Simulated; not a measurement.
## CaLa: an electron-density study

Space group P-6m2; the calculation finds a residual pressure of about −2 GPa at this fixed cell. The cell comes from a database of computed structures, not from a measurement.

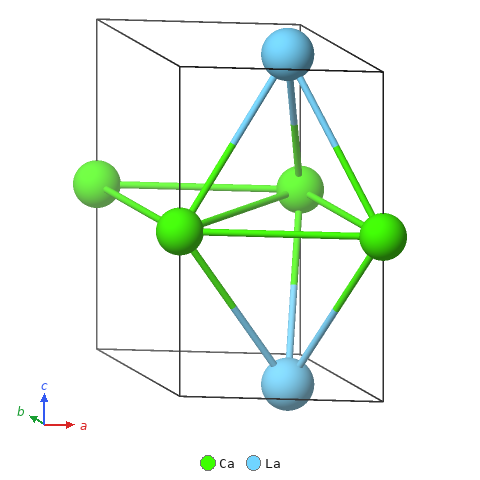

The conventional cell.

Input file:

```
crystal:
  lattice:
    - [3.7769597323, 0.0, 0.0]
    - [-1.8884798662, 3.2709430773, 0.0]
    - [0.0, 0.0, 6.299964]
  atoms:
    - { symbol: Ca, position: [0.0, 0.0, 0.5] }
    - { symbol: La, position: [0.66666667, 0.33333333, 0.0] }
basis:
  ecutwfc: 420
  fft_grid_basis: typed
kpoints:
  mp_grid: { grid: [12, 12, 6] }
hamiltonian:
  xc: lda
  pseudopotentials: { kind: paw }
scf:
  occupations: { method: gaussian, width: 0.05 }
output:
  forces: true
  stress: true
  eigenvalues: true
  bader: true
  write_density: true
  volumetric_format: npy
  elf: true
```

Launched as:

```sh
dft run input.yaml --threads 1 --pin off --max-ram 2560MiB --backend cpu --events-out ev --progress --plain --runs-dir out
```

The picture shows the conventional cell (a = 3.78 Å, b = 3.78 Å, c = 6.30 Å, α = 90.00°, β = 90.00°, γ = 120.00°).

All numbers below come from DFT LDA, scalar-relativistic, plane waves, PAW.

Core electrons are frozen (PAW), so the maps are meaningful between the atoms, not at the nuclei.

Part 1: Bonding charge

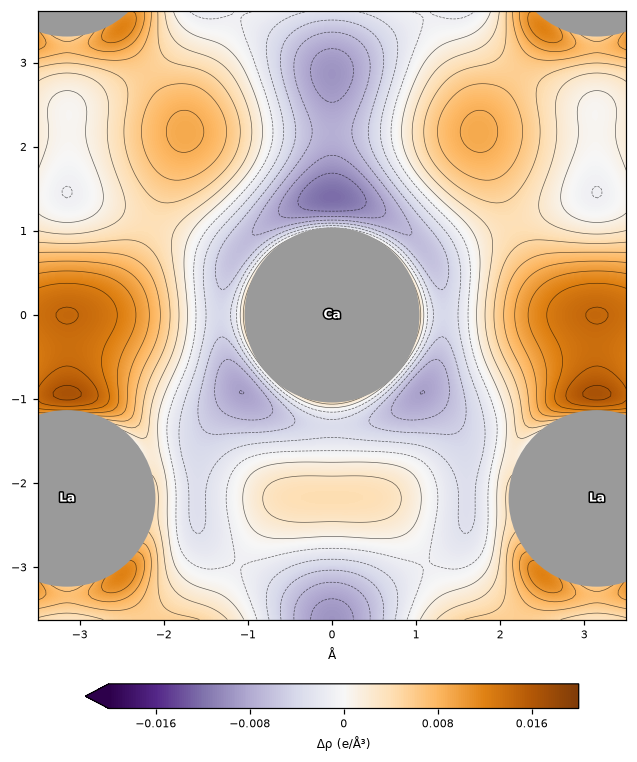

Density of the crystal less the sum of free-atom densities: a map on the (110) plane of the conventional cell, with grey discs over the atomic cores. Cores are masked to 1.0 Å (Ca) and 1.0 Å (La).

Describe the bonding charge.

Over the whole cell, outside the masked cores, the largest gain, 0.017 e/Å³, lies 1.2 Å from a lanthanum nucleus, and the largest loss, 0.012 e/Å³, lies 1.5 Å from a calcium nucleus. The rearranged charge, half the integral of |Δρ|, is about 0.11 e an atom.

Part 2: One group of states

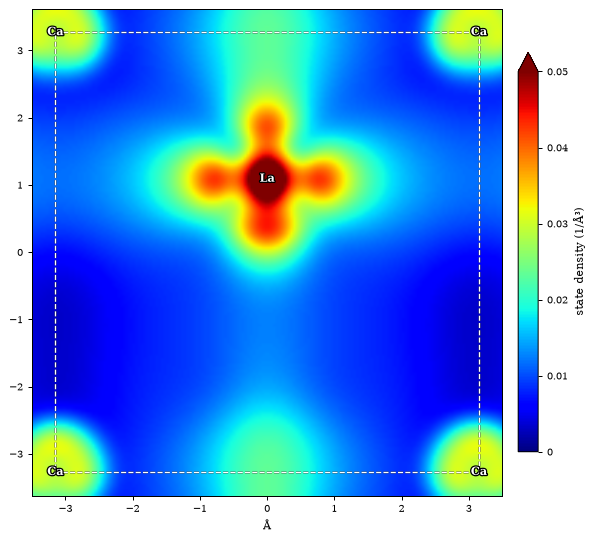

Density of the Kohn–Sham states from −0.25 to +0.25 eV about the Fermi level (the states at the Fermi level), scaled to one electron a cell: a map on the (110) plane of the conventional cell.

Which atoms and orbitals make up these states?

Projected on a minimal set of atomic orbitals (Löwdin), they are La 5d (80 %) and La 4f (10 %) (semilocal functionals place f levels too near the Fermi level).
In space (atomic cells sized by Bader volumes) the density divides as La about 70 % and Ca about 30 %. The two measures disagree here: the projection uses a minimal set of atomic orbitals, while the spatial cells share out diffuse density by volume.

Part 3: Taking out a sublattice

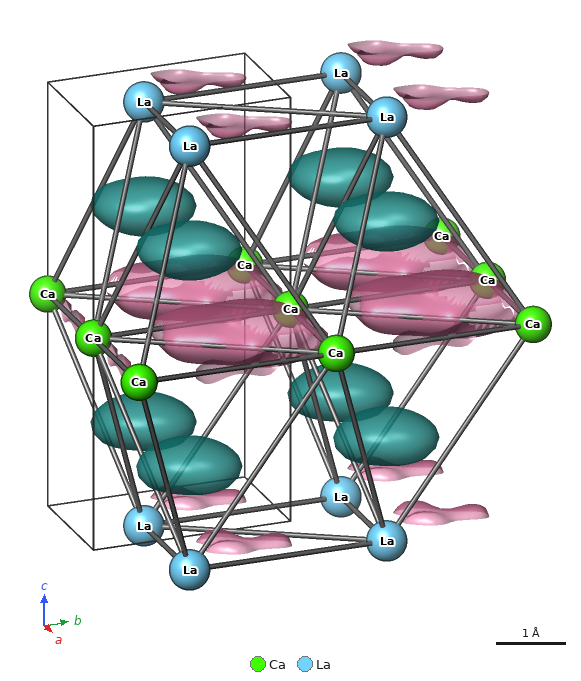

*Density of the crystal less the densities of its Ca sublattice and of the rest (La), each computed alone with the atoms in place (the rest without spin, the Ca sublattice without): teal surfaces at +0.02 and pink ones at −0.02 e/Å³, in the conventional cell, repeated, seen slightly off an axis (the regions close to the nuclei are left out). Cores are masked to 1.0 Å (Ca) and 1.0 Å (La).*

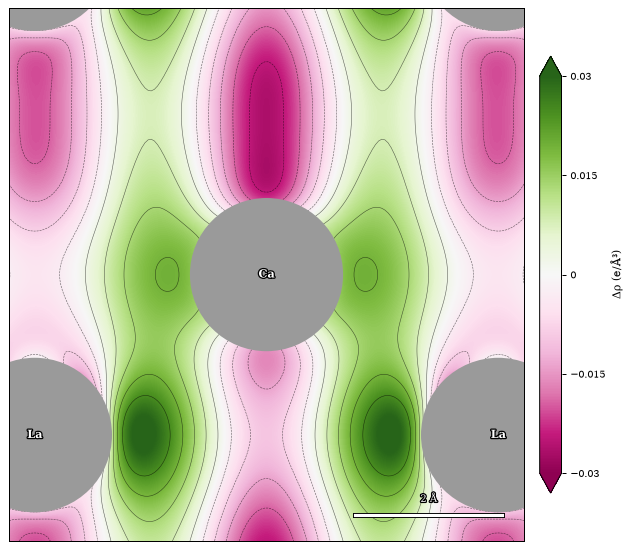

The same field as a map on the (110) plane of the conventional cell, with grey discs over the atomic cores.

Which way does charge flow, and where does it go?

Over the whole cell, outside the masked cores, the largest gain, 0.03 e/Å³, lies 1.5 Å from a lanthanum nucleus, and the largest loss, 0.03 e/Å³, lies 1.5 Å from a calcium nucleus. About 0.4 e is rearranged for each Ca atom.

What is E(crystal) − E(Ca sublattice) − E(rest) for each Ca atom?

E(crystal) − E(Ca sublattice) − E(rest) is −2.1 eV for each Ca atom (negative: bound). The references are the frozen sublattices, not the elements, so this isn't a formation energy. A moment in a sublattice run without spin would make it less negative.

Timing: 4 timed runs behind this took 10 to 32 s of wall time each, on one thread of Arm Neoverse N1. The hosts were shared, and the program was a development build.
